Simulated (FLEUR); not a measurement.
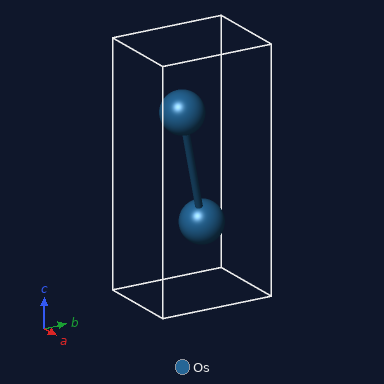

System: Os, space group P6_3/mmc (No. 194). The picture shows the conventional cell.

Starting cell:
```
CELL_PARAMETERS angstrom
2.73410 0.00000 0.00000
-1.36705 2.36780 0.00000
0.00000 0.00000 4.31970
ATOMIC_POSITIONS crystal
Os 0.66667 0.33333 0.75000
Os 0.33333 0.66667 0.25000
```

Computed with FLEUR MaX-R8.1 (later development tree): all-electron LAPW DFT, no spin polarisation; energies at scaled volumes of the given cell, shape and fractions fixed, counted from the fit's minimum, third-order Birch-Murnaghan fit. Level: Wigner.

```tsv
setting	value
k mesh	11×11×6
occupations	Fermi–Dirac
smearing width	0.05 eV
potentials	all electron
program settings	basis FLAPW, kmax 4.32 1/bohr
```

What does the calculation give for the energy against volume? The volume takes the values 13.14, 13.42, 13.98, 14.54, 14.82 Å³/atom.

A third-order Birch–Murnaghan fit gives V0 = 14.05 Å³/atom, B0 = 421 GPa and B′ = 4.6. The energy is 86.97 meV/atom at volume 13.14 Å³/atom and 50.50 meV/atom at 14.82 Å³/atom; the lowest computed point is at volume 13.98 Å³/atom (0.40 meV/atom).

| volume (Å³/atom) | energy (meV/atom) |
| --- | --- |
| 13.14 | 86.97 |
| 13.42 | 39.95 |
| 13.98 | 0.40 |
| 14.54 | 21.32 |
| 14.82 | 50.50 |

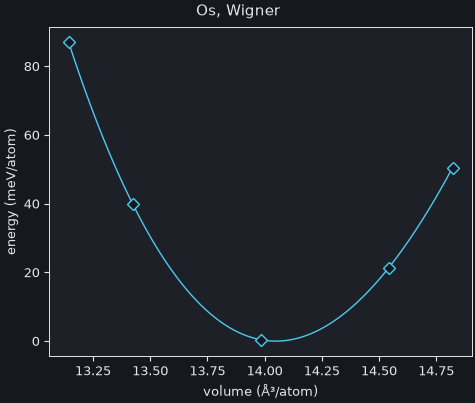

Note: shape and atomic fractions are frozen while scaling, which makes layered, chain and framework solids too stiff.
